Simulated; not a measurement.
# Run report: C$_{2}$H$_{6}$Zn, geometry relaxation

System: C$_{2}$H$_{6}$Zn.
Method: RKS PBE0-D4/def2-TZVP.

Figures and captions count atoms from 1; the log counts them from 0 in places.

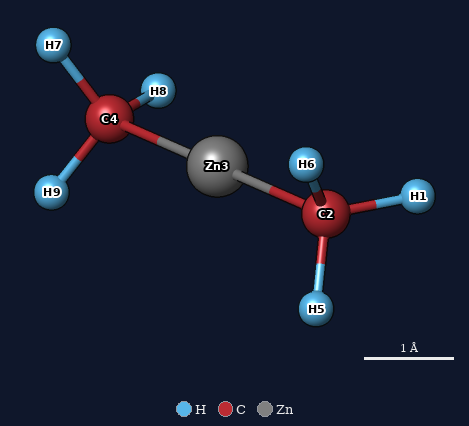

*The structure as given in the input (ball-and-stick view, seen at an oblique angle; atoms are numbered from 1 in the order of the input). Sticks mark near contacts.*

### The input
```yaml
crystal:
  periodic: [false, false, false]
  atoms:
    - {symbol: H, position_ang: [0.802229, 1.132041, -0.031775]}
    - {symbol: C, position_ang: [0.243941, 0.205687, 0.128052]}
    - {symbol: Zn, position_ang: [-0.962008, -0.120532, -1.369219]}
    - {symbol: C, position_ang: [-2.160569, -0.443276, -2.860919]}
    - {symbol: H, position_ang: [0.950522, -0.623372, 0.222239]}
    - {symbol: H, position_ang: [-0.330125, 0.292303, 1.054538]}
    - {symbol: H, position_ang: [-3.204963, -0.386522, -2.543586]}
    - {symbol: H, position_ang: [-2.009185, 0.295309, -3.652367]}
    - {symbol: H, position_ang: [-1.993070, -1.434627, -3.289890]}
basis:
  gaussian: {orbitals: def2-TZVP}
hamiltonian: {xc: pbe0, dispersion: d4}
relax: {f_tol: 0.005, max_steps: 200}
```

Hardware: 4 CPU threads, shared host.

Launch command:
```bash
dft run in.yaml --threads 4 --pin off --events-out ev --progress --plain --max-ram 66560MiB --backend cpu
```

### Output
```
Functional definition: PBE0
  name "PBE0"
  cite "Adamo & Barone, J. Chem. Phys. 110, 6158 (1999) doi:10.1063/1.478522"
  cite "Perdew, Burke & Ernzerhof, Phys. Rev. Lett. 77, 3865 (1996) doi:10.1103/PhysRevLett.77.3865"
  parent pbe
  parameter a = 0.25
  parameter kappa = 0.804
  parameter beta = 0.06672455060314922
  exchange = (1 - a)*pbe_x(kappa = kappa, mu = beta*pi^2/3) + a*exact_x
  correlation = pbe_c(beta = beta)
1165 factors; their error is unknown
mean field evaluation 1: about -50570.1871 eV, gradient 8.0e1 eV
mean field evaluation 2: about -50562.1991 eV, gradient 1.1e2 eV
mean field evaluation 4: about -50582.7753 eV, gradient 4.9e0 eV
mean field evaluation 8: about -50582.8876 eV, gradient 4.6e-2 eV
mean field -50582.88762957 eV, -1858.8868340741 hartree, gradient 1.3e-5 eV, S^2 0.000000; 0 other end points of the search recorded, 0 dependent functions left out
the calculation of the forces begins
reference -50582.88766154 eV, -1858.8868352490 hartree; 24, 24 occupied and 122, 122 virtual orbitals, 1165 factors
relax step   1: F+E_penalty+E_count = -50582.98139243 eV  Δ(F+E_penalty+E_count) = +0.000e0 eV  max|allowed force component| = 2.200e-1 eV/Å  Δτ_max = 0.0000 Å  (26 SCF iters, accepted)
these checks for a lower state are left out or cut short: starts, cluster_reference, orbital_swaps, neighbouring_geometries, increment
1165 factors; their error is unknown
mean field evaluation 16: about -50582.8172 eV, gradient 7.0e-1 eV
mean field -50582.89087420 eV, -1858.8869533119 hartree, gradient 5.9e-6 eV, S^2 0.000000; 0 other end points of the search recorded, 0 dependent functions left out
the calculation of the forces begins
reference -50582.89090619 eV, -1858.8869544874 hartree; 24, 24 occupied and 122, 122 virtual orbitals, 1165 factors
relax step   2: F+E_penalty+E_count = -50582.98456852 eV  Δ(F+E_penalty+E_count) = -3.176e-3 eV  max|allowed force component| = 1.073e-1 eV/Å  Δτ_max = 0.0128 Å  (31 SCF iters, accepted)
these checks for a lower state are left out or cut short: starts, cluster_reference, orbital_swaps, neighbouring_geometries, increment
1165 factors; their error is unknown
mean field -50582.89129974 eV, -1858.8869689502 hartree, gradient 5.3e-6 eV, S^2 0.000000; 0 other end points of the search recorded, 0 dependent functions left out
the calculation of the forces begins
reference -50582.89133174 eV, -1858.8869701261 hartree; 24, 24 occupied and 122, 122 virtual orbitals, 1165 factors
relax step   3: F+E_penalty+E_count = -50582.98502131 eV  Δ(F+E_penalty+E_count) = -4.528e-4 eV  max|allowed force component| = 4.200e-3 eV/Å  Δτ_max = 0.0045 Å  (31 SCF iters, accepted)
1165 factors; their error is unknown
mean field evaluation 32: about -50570.2093 eV, gradient 8.0e1 eV
```

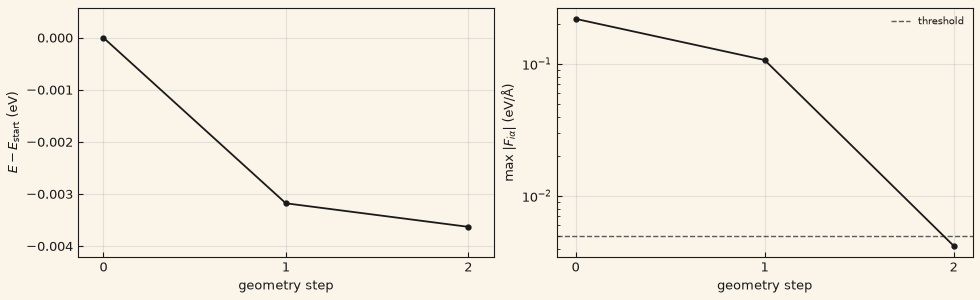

*Progress of the relaxation, step by step (the first geometry is step 0 here and step 1 in the log).*

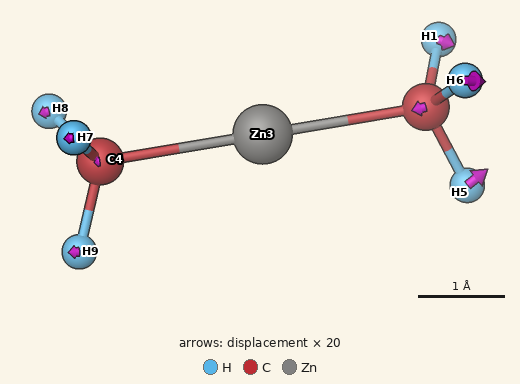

*The starting structure with the displacements as pink arrows, magnified 20 times (ball-and-stick view, seen at a tilt). The two geometries are laid on each other by the best rigid fit.*

Over 2 geometry steps the energy falls by 0.004 eV. The largest force component goes from 0.22 to 0.0042 eV/Å. H5 moves most after the best rigid fit: 0.016 Å. By element the largest moves are H 0.016 Å, C 0.009 Å, Zn 0.002 Å. Among the contacts that change: C2–Zn3 1.950 → 1.943 Å. (Atoms are counted from 1 in the order of the input.)

```
mean field -50582.89129974 eV, -1858.8869689502 hartree, gradient 1.6e-5 eV, S^2 0.000000; 1 other end points of the search recorded, 0 dependent functions left out
the calculation of the forces begins
reference -50582.89133174 eV, -1858.8869701261 hartree; 24, 24 occupied and 122, 122 virtual orbitals, 1165 factors
Total energy: -50582.98505330 eV, -1858.8904143302 hartree
Atom 0 at     0.804651     1.127213    -0.021522 Å, force     0.000580     0.000464     0.000449 eV/Å
Atom 1 at     0.237892     0.203247     0.121422 Å, force    -0.003578    -0.001287    -0.004200 eV/Å
Atom 2 at    -0.962571    -0.120136    -1.371470 Å, force     0.000029    -0.000357     0.000244 eV/Å
Atom 3 at    -2.163030    -0.443869    -2.864265 Å, force     0.002386     0.000729     0.002752 eV/Å
Atom 4 at     0.955299    -0.614043     0.234413 Å, force     0.000370     0.000219     0.000395 eV/Å
Atom 5 at    -0.315679     0.293284     1.059956 Å, force     0.000336     0.000142     0.000414 eV/Å
Atom 6 at    -3.208409    -0.386963    -2.548970 Å, force     0.000695    -0.000008    -0.000575 eV/Å
Atom 7 at    -2.013312     0.293508    -3.657568 Å, force    -0.000464    -0.000809     0.000391 eV/Å
Atom 8 at    -1.998070    -1.435229    -3.294923 Å, force    -0.000355     0.000906     0.000130 eV/Å
Dipole moment:     0.000005     0.000055    -0.000017 e Å
```

### Trajectory as extended XYZ (Å, eV, eV/Å), 3 frames, from step=1 to step=3
```
9
Properties=species:S:1:pos:R:3:forces:R:3 step=1 energy=-50582.98139
H     0.8022    1.1320   -0.0318    0.0237  -0.0397   0.0790
C     0.2439    0.2057    0.1281   -0.1804  -0.0513  -0.2200
Zn   -0.9620   -0.1205   -1.3692    0.0623   0.0280   0.0644
C    -2.1606   -0.4433   -2.8609    0.0020  -0.0041   0.0036
H     0.9505   -0.6234    0.2222    0.0199   0.0668   0.0799
H    -0.3301    0.2923    1.0545    0.1017   0.0072   0.0266
H    -3.2050   -0.3865   -2.5436   -0.0122  -0.0025  -0.0106
H    -2.0092    0.2953   -3.6524   -0.0072  -0.0010  -0.0105
H    -1.9931   -1.4346   -3.2899   -0.0098  -0.0033  -0.0123
9
Properties=species:S:1:pos:R:3:forces:R:3 step=2 energy=-50582.98457
H     0.8046    1.1284   -0.0236    0.0178   0.0057   0.0210
C     0.2407    0.2042    0.1247   -0.0894  -0.0273  -0.1073
Zn   -0.9630   -0.1199   -1.3719    0.0415   0.0109   0.0515
C    -2.1631   -0.4440   -2.8641    0.0028   0.0005   0.0022
H     0.9545   -0.6163    0.2321    0.0160   0.0074   0.0227
H    -0.3186    0.2932    1.0593    0.0199   0.0042   0.0200
H    -3.2082   -0.3873   -2.5485   -0.0048  -0.0001  -0.0013
H    -2.0128    0.2938   -3.6567   -0.0023   0.0013  -0.0054
H    -1.9973   -1.4352   -3.2945   -0.0014  -0.0025  -0.0032
9
Properties=species:S:1:pos:R:3:forces:R:3 step=3 energy=-50582.98502
H     0.8047    1.1272   -0.0215    0.0006   0.0005   0.0004
C     0.2379    0.2032    0.1214   -0.0036  -0.0013  -0.0042
Zn   -0.9626   -0.1201   -1.3715    0.0000  -0.0004   0.0002
C    -2.1630   -0.4439   -2.8643    0.0024   0.0007   0.0028
H     0.9553   -0.6140    0.2344    0.0004   0.0002   0.0004
H    -0.3157    0.2933    1.0600    0.0003   0.0001   0.0004
H    -3.2084   -0.3870   -2.5490    0.0007   0.0000  -0.0006
H    -2.0133    0.2935   -3.6576   -0.0005  -0.0008   0.0004
H    -1.9981   -1.4352   -3.2949   -0.0004   0.0009   0.0001
```

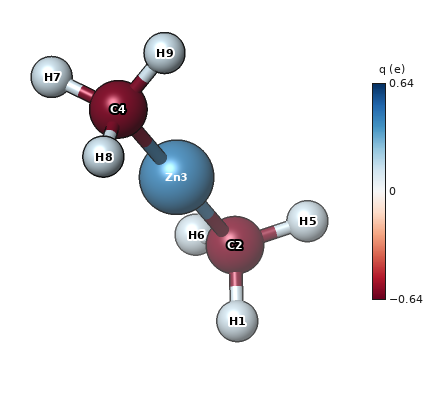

*Mulliken charges, as the colour of each atom (ball-and-stick view, seen at an oblique angle; atoms are numbered from 1 in the order of the input; Mulliken charges depend strongly on the basis).*

By element: H +0.13, C −0.60 and Zn +0.42 e.

### Results in brief

- outcome: converged
- total energy: −50582.9851 eV
- mean-field energy: −50582.8913 eV
- dispersion energy: −0.0937 eV
- SCF solution under orbital rotations: stable
- largest force (length of the vector) at the end: 0.006 eV/Å
- dipole moment: 0.00 D
- wall time: 6 s (CPU time 20 s)
- peak memory: 0.82 GiB

Hardware: 4 threads of AMD EPYC 7R13. The machine was shared with other jobs. The program was a development build.
